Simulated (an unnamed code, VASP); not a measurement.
# GaN: VASP beside the unnamed code, part 2 of 3

Wanted: the spread between two codes on one cell, functional and k mesh.  Valence electrons are named where the data sets of a main pair hold unlike numbers.

VASP 6.6.1 and the unnamed code.

So far: The starting structure; VASP: band structure, B3LYP with an exact-exchange share of 0.2.

The database entry behind the starting cell differs from later determinations by our own check (about 0.3 % short, ideal inner coordinate), so it need not match the best structure at ambient conditions.

### 3. The unnamed code: band structure, B3LYP with an exact-exchange share of 0.2

Level of this step: the unnamed code beside VASP: Kohn-Sham DFT, plane waves, B3LYP (unnamed code).

The unnamed code runs on its default PAW (the set named soft_2) files.

The same cell, functional (in two slightly different forms), mesh and smearing now go to the unnamed code, which takes its cutoff from its data sets.

The input, input.yaml:

```yaml
crystal:
  lattice:
    - [3.18, 0.0, 0.0]
    - [-1.59, 2.753960784, 0.0]
    - [0.0, 0.0, 5.166]
  atoms:
    - { symbol: Ga, position: [0.3333333333, 0.6666666667, 0.0] }
    - { symbol: Ga, position: [0.6666666667, 0.3333333333, 0.5] }
    - { symbol: "N", position: [0.3333333333, 0.6666666667, 0.375] }
    - { symbol: "N", position: [0.6666666667, 0.3333333333, 0.875] }
hamiltonian:
  xc: b3lyp
  pseudopotentials: { kind: paw }
kpoints:
  mp_grid: { grid: [5, 5, 3] }
  band_path:
    path:
      - [0.0, 0.0, 0.0]
      - [0.4, 0.0, 0.0]
      - [0.4, 0.2, 0.0]
      - [0.2, 0.2, 0.0]
      - [0.0, 0.0, 0.1]
      - [0.0, 0.0, 0.5]
      - [0.4, 0.0, 0.5]
      - [0.4, 0.2, 0.5]
      - [0.2, 0.2, 0.5]
      - [0.5, 0.0, 0.4]
      - [0.33333, 0.33333, 0.0]
      - [0.33333, 0.33333, 0.5]
    npoints: 1
scf:
  occupations: { method: gaussian, width: 0.02 }
  n_extra_bands: 8
output:
  forces: true
  stress: true
  eigenvalues: true
```

Launch:

```
dft run input.yaml --threads 4 --pin off --max-ram 9216MiB --backend cpu --events-out ev --progress --plain --runs-dir out
```

Numbers of over 12 decimals in the logs are rounded to 6 here.

Log:

```text
Warning: output.stress: scf.convergence.dr2_threshold = 1e-7 eV (the SCF's general default) is looser than the 4e-10 eV advised for a printed stress (1e-10 eV for each atom of the cell: 4). What an SCF threshold leaves in a stress goes as its square root, and in the free energy as the threshold itself, and one threshold admits the most on a small cell: [figures from the program's tests cut] Set scf.convergence.dr2_threshold to 4e-10 eV or tighter. The threshold is an SCF's pass mark: one that does not reach it within its budget of iterations ends unconverged, or closes short of it on a stop that the run arms, and scf.convergence.dr2_threshold's page says what that costs each kind of run
Warning: output.stress: scf.exx.energy_threshold = 1e-6 eV is looser than the 4e-8 eV advised for a stress under a hybrid functional (1e-8 eV for each atom of the cell: 4). Every SCF of the exchange loop can meet its threshold on dr2 while the loop round them stops early: no threshold on dr2 bounds what that leaves in the stress. Set scf.exx.energy_threshold to 4e-8 eV or tighter. The threshold is the loop's pass mark: a loop that does not reach it within its budget of cycles ends unconverged, and scf.exx.energy_threshold's page has the law
scf.n_extra_bands = 8 over 18 filled bands (N_el = 36.0): the run solves 26 bands
Engine: dft, aarch64-unknown-linux-gnu
Pseudopotentials: kind: paw
Pseudopotential: Ga, paw, valence charge 13, recommended cutoff 420 eV (normal), Ga.paw
Pseudopotential: N, paw, valence charge 5, recommended cutoff 420 eV (normal), N.paw
Functional definition: B3LYP
  parameter a0 = 0.2
  parameter ax = 0.72
  parameter ac = 0.81
  exchange = (1 - a0 - ax)*slater_x + ax*b88_x + a0*exact_x
  correlation = (1 - ac)*vwn_rpa_c + ac*lyp_c
Crystal: 4 atoms, lattice volume = 45.242 Å³
Basis set: ecut = 420 eV, 881 PW (Γ), exchange–correlation on 48×48×72 points (8 copies of the dense FFT grid, shifted against one another)
Bands: 26, of which v1, the nominal top of the filled ones, is band 18 counted from 1 (17 counted from 0)
Symmetry: 12 space group operations
Space group: P63mc (ITA 186), of the structure as read, at distance tolerance 3.6e-5 Å
k-points: 10 of 75 (time reversal used)
Non-local potential: Ga, projectors of the file, l = 0: 2, l = 1: 2, l = 2: 3, l = 3: 1
Non-local potential: N, projectors of the file, l = 0: 2, l = 1: 2, l = 2: 1
PAW form: soft (Blöchl's): semilocal exchange-correlation on the pseudo side does not see the compensation charge
PAW frozen core: Ga, regenerated for the run's functional, and the local potential with it (the file was generated under x = pbe(κ = 0.804, μ = 0.219515), c = pbe(β = 0.066725))
PAW frozen core: N, regenerated for the run's functional, and the local potential with it (the file was generated under x = pbe(κ = 0.804, μ = 0.219515), c = pbe(β = 0.066725))
PAW one-centre angular grid: Ga, 590 points (default); XC on 64 Gauss nodes
PAW one-centre angular grid: N, 110 points (default); XC on 64 Gauss nodes
Initial density: superposition of atomic densities (neutral atoms: chi_scale 0, normalization atom), corrected by the library's trained network
Initial wavefunctions: pseudopotential atomic-orbital guess
Functional: x = 0.1 slater + 0.9 b88, c = 0.19 vwn_rpa + 0.81 lyp, warm-up for x = 0.08 slater + 0.72 b88 + 0.2 exact, c = 0.19 vwn_rpa + 0.81 lyp
SCF iter   1: F=—  HF=-8354.259996 eV  |F-HF|=—  |Δ(HF+E_count)|=         —  Δρ=1.62e-2  dr2=1.01e-1  ethr=1.77e-3  ⟨swp⟩=5.8  Hψ=1128  notcnv=0
preconditioner: auto → none  [insulator: Δε(μ)=2.169 eV  Ē_g=19.022 eV  σ=0.020 eV  W_gap=1.00  n_scr=22 (ndim 8)  ℏωp=33.1 eV  f_vac=0.008  D(μ)=0.00/eV (n_scr^D=0)]
iter 2 solved again at ethr=2.68e-5 eV; its pass at ethr=2.81e-4 eV (dr2=9.66e-3 eV) is discarded
SCF iter   2: F=—  HF=-8354.232824 eV  |F-HF|=—  |Δ(HF+E_count)|=   2.72e-2  Δρ=4.72e-3  dr2=9.57e-3  ethr=2.68e-5  ⟨swp⟩=2.8  Hψ=1117  notcnv=0  defer=1
SCF iter   3: F=-8354.230379 eV  HF=-8354.230346 eV  |F-HF|=3.30e-5  |Δ(HF+E_count)|=   2.48e-3  Δρ=3.84e-4  dr2=3.49e-5  ethr=2.66e-5  ⟨swp⟩=3.6  Hψ=649  notcnv=0  defer=1
SCF 1 stopped early in 3 iterations: F = -8354.230379 eV  dr2 = 3.49e-5
  greatest PAW one-centre occupation: 0.996 electrons in one spin orbital (limit 2), on the Ga atom at site 1 (counted from 0), in its partial waves of l = 2
Initial density: handed on by an earlier stage of this run
Initial wavefunctions: those handed on with the density
Functional: x = 0.08 slater + 0.72 b88 + 0.2 exact, c = 0.19 vwn_rpa + 0.81 lyp
Frozen-core exchange: fock
SCF iter   1: F=—  HF=-8356.405204 eV  |F-HF|=—  |Δ(HF+E_count)|=         —  Δρ=1.39e-2  dr2=3.50e-2  ethr=9.70e-7  ⟨swp⟩=5.8  Hψ=1286  notcnv=0
preconditioner: auto → none  [insulator: Δε(μ)=3.631 eV  Ē_g=22.224 eV  σ=0.020 eV  W_gap=1.00  n_scr=22 (ndim 8)  ℏωp=33.1 eV  f_vac=0.012  D(μ)=0.00/eV (n_scr^D=0)]
SCF iter   2: F=—  HF=-8356.389901 eV  |F-HF|=—  |Δ(HF+E_count)|=   1.53e-2  Δρ=3.64e-3  dr2=4.04e-3  ethr=9.70e-7  ⟨swp⟩=4.0  Hψ=953  notcnv=0
SCF iter   3: F=—  HF=-8356.400306 eV  |F-HF|=—  |Δ(HF+E_count)|=   1.04e-2  Δρ=3.51e-3  dr2=2.13e-3  ethr=9.70e-7  ⟨swp⟩=4.0  Hψ=946  notcnv=0
SCF iter   4: F=—  HF=-8356.400001 eV  |F-HF|=—  |Δ(HF+E_count)|=   3.05e-4  Δρ=1.21e-3  dr2=2.24e-4  ethr=9.70e-7  ⟨swp⟩=3.0  Hψ=607  notcnv=0
SCF iter   5: F=—  HF=-8356.400170 eV  |F-HF|=—  |Δ(HF+E_count)|=   1.70e-4  Δρ=2.16e-4  dr2=1.09e-5  ethr=5.84e-7  ⟨swp⟩=3.2  Hψ=466  notcnv=0  defer=5
SCF iter   6: F=-8356.400166 eV  HF=-8356.400166 eV  |F-HF|=3.68e-7  |Δ(HF+E_count)|=   4.40e-6  Δρ=3.47e-5  dr2=2.26e-6  ethr=2.45e-8  ⟨swp⟩=3.8  Hψ=701  notcnv=0
SCF 2 stopped early in 6 iterations: F = -8356.400166 eV  dr2 = 2.26e-6
  Residual-converged pass: ⟨swp⟩=3.0  Hψ=597  notcnv=0  max |occ|·‖R‖ = 6.0e-6 eV (tolerance 6.7e-6 eV)  dr2=2.26e-6  dr2_onsite=4.69e-8  max |Δocc| = 0.0e0
hybrid outer 1: dexx = +1.173e-2 eV, tail = 2.56e-5 eV
Frozen-core exchange: fock
SCF iter   1: F=—  HF=-8356.399907 eV  |F-HF|=—  |Δ(HF+E_count)|=         —  Δρ=3.03e-5  dr2=2.78e-7  ethr=3.56e-7  ⟨swp⟩=4.3  Hψ=614  notcnv=0
preconditioner: auto → none  [insulator: Δε(μ)=3.663 eV  Ē_g=22.097 eV  σ=0.020 eV  W_gap=1.00  n_scr=22 (ndim 8)  ℏωp=33.1 eV  f_vac=0.016  D(μ)=0.00/eV (n_scr^D=0)]
SCF iter   2: F=—  HF=-8356.399908 eV  |F-HF|=—  |Δ(HF+E_count)|=   7.83e-7  Δρ=8.01e-6  dr2=1.69e-8  ethr=5.95e-10  ⟨swp⟩=4.1  Hψ=824  notcnv=0
SCF iter   3: F=-8356.399908 eV  HF=-8356.399908 eV  |F-HF|=2.71e-10  |Δ(HF+E_count)|=   2.67e-8  Δρ=3.84e-6  dr2=2.35e-9  ethr=4.10e-11  ⟨swp⟩=3.6  Hψ=576  notcnv=0  defer=2
SCF 3 converged in 3 iterations: F = -8356.399908 eV  dr2 = 2.35e-9
  Residual-converged pass: ⟨swp⟩=3.0  Hψ=595  notcnv=0  max |occ|·‖R‖ = 6.0e-7 eV (tolerance 6.3e-7 eV)  dr2=2.38e-9  dr2_onsite=2.42e-9  max |Δocc| = 0.0e0
hybrid outer 2: dexx = +3.206e-7 eV, tail = 1.81e-8 eV, Δε = 1.59e-3 eV (about 5.09e-5 eV left of the loop's levels), ΔF = 1.21e-4 eV/Å (tail 2.66e-4)
NSCF: frozen V_eff on 12 k-points
hybrid SCF converged: 2 outer / 9 inner (+3 warm-up), last move |dexx| = 3.21e-7 eV, tail = 1.81e-8 eV
Stability not checked: this state was not tested for a lower state beside it, because the functional holds exact exchange (a hybrid, or Hartree-Fock), whose exchange loop this test does not read (fock_operator; see scf.lower_state_search)
Free energy (F): -8356.399908 eV
Frozen-core exchange: fock
Harris-Foulkes:  -8356.399908 eV  (|F-HF|=2.71e-10)
Internal energy: -8356.399908 eV  (E = F + TS)
E sigma→0 (E₀):  -8356.399908 eV
Fermi energy:    10.888052 eV
--- Per-component energies (eV) ---
  E_band       = -79.227907
  E_kinetic    = 496.993872
  E_local      = -3895.910555  (includes V_loc(G=0)·N_el)
  E_nonlocal   = 945.948353
  E_hartree    = 1803.972025
  E_xc         = -210.135469
  E_vxc        = -217.100299  (∫ρ·V_xc dr)
  E_exx        = -111.296068  (= α·E_x^exact, valence–valence)
  E_paw        = -4202.468069  (= ΣΔE_a)
  E_vpaw       = -794.510248  (= ΣTr[D̂ρ^β])
  E_aug_tail   = 0.000030  (compensation charges beyond the density's cutoff)
  E_ewald      = -3183.826728
  E_core_change = 0.322699  (= ΣΔE_core)
  E_smearing   = -0.000000  (= −TS)
  E_closure    = 0.000003  (closes the sum)
  Σ components = -8356.399908   (vs F -8356.399908, Δ=1.82e-12)
--- Forces (eV/Å), atoms counted from 1 ---
  atom   1  Ga     0.00000000     0.00000000    -0.14498165
  atom   2  Ga    -0.00000000    -0.00000000    -0.14498165
  atom   3  N      0.00000000     0.00000000     0.14497301
  atom   4  N     -0.00000000    -0.00000000     0.14497301
  max |Σ_I F_I| component: 1.73e-5 eV/Å
--- Stress (GPa, compression-positive) ---
        5.670584       0.000000      -0.000000
        0.000000       5.670584       0.000000
       -0.000000       0.000000       7.643299
  P = ⅓ Tr σ = 6.3282 GPa (63.282 kbar)
--- Band table (eV; the first three rows and the last of 10) ---
  k-point 0: bands = [... 14 lower, 7.9295, 9.0010, 9.0564, 9.0564, 12.7197, 15.1449, 20.4622, 20.8743, ... 4 higher]
  k-point 1: bands = [... 14 lower, 8.1981, 8.1981, 8.7607, 8.7607, 14.4180, 15.3026, 19.7819, 20.1313, ... 4 higher]
  k-point 2: bands = [... 14 lower, 6.8042, 7.2080, 8.5490, 8.7003, 14.6422, 16.7300, 18.8280, 19.8202, ... 4 higher]
  k-point 9: bands = [... 14 lower, 4.8045, 5.9917, 6.6914, 7.4079, 16.2513, 17.4821, 18.6385, 18.8622, ... 4 higher]
```

Run time: 31 s. Hardware: 4 threads of Arm Neoverse V2, shared host; peak memory 0.76 GiB.

Reading the cycles: dr2 is the Hartree energy of the density residual (eV), the measure of convergence; HF is the Harris–Foulkes estimate of the energy, which meets the free energy F at convergence.

### 4. Differences

Known differences besides the potentials themselves: exact exchange at q = 0 is treated differently, which shows on coarse meshes; VASP keeps PBE cores, the unnamed code makes them for the functional; the cutoff is 420 eV in the unnamed code and 520 eV in VASP; VASP's log shows a relativistic correction to its local exchange, the unnamed code's none; VASP takes a coarser grid for exact exchange (PRECFOCK = Fast). Total energies have different zeros and are not compared.

The two programs side by side:

```tsv
quantity	unnamed code	VASP	difference
gap over the path points (eV)	3.663	3.668	-0.004
```

Forces (eV/Å; atoms numbered as in POSCAR):

```tsv
atom	unnamed code x, y, z	VASP x, y, z
Ga1	0.000, 0.000, -0.145	0.000, 0.000, -0.147
Ga2	0.000, 0.000, -0.145	0.000, 0.000, -0.147
N3	0.000, 0.000, 0.145	0.000, 0.000, 0.147
N4	0.000, 0.000, 0.145	0.000, 0.000, 0.147
```

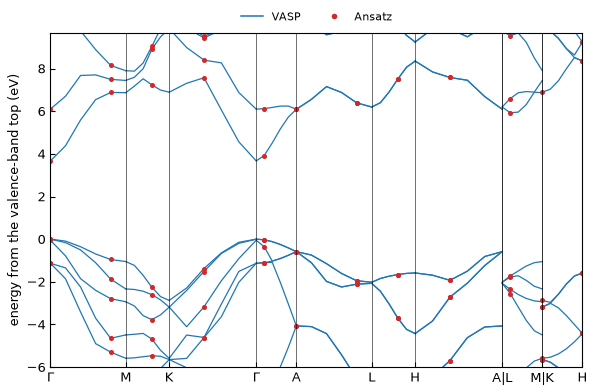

Bands from VASP (lines) and levels from the unnamed code (dots). Dots without a line are higher empty bands that the VASP plot leaves out.

Levels at points of the path, from each program's valence-band top (eV; 4 filled, then empty):

```tsv
k (reciprocal lattice)	unnamed code	VASP
0.000 0.000 0.000	-1.13 -0.06 0.00 0.00 3.66 6.09 11.41	-1.13 -0.05 0.00 0.00 3.67 6.10 11.40
0.400 0.000 0.000	-4.65 -2.79 -1.88 -0.95 6.88 7.49 8.15	-4.65 -2.79 -1.87 -0.95 6.88 7.49 8.14
0.400 0.200 0.000	-4.68 -3.77 -2.60 -2.26 7.24 8.91 9.04	-4.68 -3.77 -2.60 -2.25 7.24 8.90 9.04
0.200 0.200 0.000	-4.61 -3.18 -1.52 -1.38 7.57 8.40 9.43	-4.61 -3.17 -1.51 -1.37 7.57 8.39 9.43
0.000 0.000 0.100	-1.10 -0.36 -0.03 -0.03 3.92 6.11 11.32	-1.10 -0.36 -0.03 -0.03 3.92 6.12 11.32
0.000 0.000 0.500	-0.58 -0.58 -0.58 -0.58 6.08 6.08 10.54	-0.58 -0.58 -0.58 -0.58 6.09 6.09 10.54
0.400 0.000 0.500	-2.11 -2.11 -1.94 -1.94 6.39 6.39 9.80	-2.11 -2.11 -1.95 -1.95 6.39 6.39 9.80
0.400 0.200 0.500	-3.70 -3.70 -1.66 -1.66 7.51 7.51 10.03	-3.70 -3.70 -1.66 -1.66 7.50 7.50 10.03
0.200 0.200 0.500	-2.72 -2.72 -1.93 -1.93 7.58 7.58 9.87	-2.72 -2.72 -1.93 -1.93 7.58 7.58 9.87
0.500 0.000 0.400	-2.55 -2.35 -1.77 -1.73 5.93 6.59 9.54	-2.54 -2.35 -1.77 -1.73 5.93 6.59 9.54
```

The forces differ by 1.3 meV/Å r.m.s., which is 1.5 % of the r.m.s. force of 0.085 eV/Å (both taken over all components). Among the levels compared at these points, filled levels agree within 10 meV and empty ones within 8 meV.

### 5. VASP: band structure, r2SCANh with an exact-exchange share of 0.1

The same path points are solved in both programs, so levels can be compared one by one.

The run reads the wave functions of an earlier VASP run, which isn't shown here.

The input, INCAR:

```
SYSTEM = GaN
PREC = Accurate
ENCUT = 520
EDIFF = 1E-06
NELM = 100
ISMEAR = 0
SIGMA = 0.02
LREAL = .FALSE.
ALGO = Normal
LHFCALC = .TRUE.
AEXX = 0.1
METAGGA = R2SCAN
LASPH = .TRUE.
NBANDS = 24
PRECFOCK = Fast
HFRCUT = -1
LORBIT = 11
LWAVE = .FALSE.
LCHARG = .FALSE.
KPAR = 8
```

The input, POSCAR:

```
GaN
1.0
    3.1800000000      0.0000000000      0.0000000000
   -1.5900000000      2.7539607840      0.0000000000
    0.0000000000      0.0000000000      5.1660000000
Ga N
2 2
Direct
    0.3333333333      0.6666666667      0.0000000000
    0.6666666667      0.3333333333      0.5000000000
    0.3333333333      0.6666666667      0.3750000000
    0.6666666667      0.3333333333      0.8750000000
```

The input, KPOINTS:

```
Automatic mesh
0
Gamma
5 5 3
0 0 0
```

The input, KPOINTS_OPT:

```
Line mode
6
Line-mode
Reciprocal
  0.00000000   0.00000000   0.00000000 GAMMA
  0.50000000   0.00000000   0.00000000 M

  0.50000000   0.00000000   0.00000000 M
  0.33333333   0.33333333   0.00000000 K

  0.33333333   0.33333333   0.00000000 K
  0.00000000   0.00000000   0.00000000 GAMMA

  0.00000000   0.00000000   0.00000000 GAMMA
  0.00000000   0.00000000   0.50000000 A

  0.00000000   0.00000000   0.50000000 A
  0.50000000   0.00000000   0.50000000 L

  0.50000000   0.00000000   0.50000000 L
  0.33333333   0.33333333   0.50000000 H

  0.33333333   0.33333333   0.50000000 H
  0.00000000   0.00000000   0.50000000 A

  0.50000000   0.00000000   0.50000000 L
  0.50000000   0.00000000   0.00000000 M

  0.33333333   0.33333333   0.00000000 K
  0.33333333   0.33333333   0.50000000 H
```

The projector-augmented-wave data sets are Ga_d and N (PBE family, release 64).

Launch:

```
mpirun -np 8 vasp_std
```

Log:

```text
[banner, memory and clock lines left out]
running    8 mpi-ranks, on    1 nodes
[...]
[... a notice as in an earlier step ...]

 [... a notice as in an earlier step ...]

 LDA part: xc-table for (None), standard interpolation
 found WAVECAR, reading the header
 POSCAR, INCAR and KPOINTS ok, starting setup
[...]
HFRCUT set to (new)   9.321890
 reading WAVECAR
 the WAVECAR file was read successfully
 initial charge from wavefunction
 entering main loop
       N       E                     dE             d eps       ncg     rms          rms(c)
DAV:   1    -0.447603218877E+02   -0.44760E+02   -0.12707E+00   640   0.215E+01    0.886E-01
DAV:   2    -0.447460898738E+02    0.14232E-01   -0.12272E-01   728   0.739E+00    0.540E-01
DAV:   3    -0.447457420788E+02    0.34779E-03   -0.16018E-02   768   0.208E+00    0.331E-01
DAV:   4    -0.447461802539E+02   -0.43818E-03   -0.25808E-03   720   0.521E-01    0.183E-01
[...]
DAV:  10    -0.447463413484E+02   -0.23301E-05   -0.84031E-07   264   0.926E-03    0.878E-03
[...]
DAV:  12    -0.447463433694E+02   -0.74369E-06   -0.23319E-07   240   0.524E-03
   1 F= -.44746343E+02 E0= -.44746343E+02  d E =-.204768E-32
 Start KPOINTS_OPT (optional k-point list driver)
k-point batch [1-10\54]
       N       E                     dE             ncg
DAV:   1     0.978434279634E+03   -0.85301E+04      528
DAV:   2    -0.183006734997E+04   -0.28085E+04      496
DAV:   3    -0.217334322434E+04   -0.34328E+03      616
DAV:   4    -0.218522375076E+04   -0.11881E+02      624
DAV:   5    -0.218541056043E+04   -0.18681E+00      616
DAV:   6    -0.218541882077E+04   -0.82603E-02      752
DAV:   7    -0.218541892501E+04   -0.10425E-03      608
DAV:   8    -0.218541892751E+04   -0.24977E-05      584
DAV:   9    -0.218541892762E+04   -0.10742E-06      432
[...]
k-point batch [51-54\54]
       N       E                     dE             ncg
DAV:   1     0.899296398859E+04   -0.59103E+04      200
DAV:   2     0.785763082511E+04   -0.11353E+04      216
DAV:   3     0.773189771342E+04   -0.12573E+03      224
DAV:   4     0.772770552406E+04   -0.41922E+01      256
DAV:   5     0.772764591482E+04   -0.59609E-01      240
DAV:   6     0.772764388210E+04   -0.20327E-02      264
DAV:   7     0.772764380964E+04   -0.72459E-04      224
DAV:   8     0.772764380892E+04   -0.71784E-06      176
```

Hardware: 8 MPI ranks of Intel Xeon 6975P-C (Granite Rapids), shared host.

[end of part 2 of 3]

[Lines on the potential files, build, host, timing and source positions are cut from VASP's logs without a mark.]

[Logs are printed without paths, hosts, clocks, repeated set-up lines and the standing remarks that a program may print on its own settings, such as how far it seeks lower states.]

[Hosts, paths, dates, database ids (printed as entryN), source tags and the programs' standing remarks are cut or masked in the printed files.]
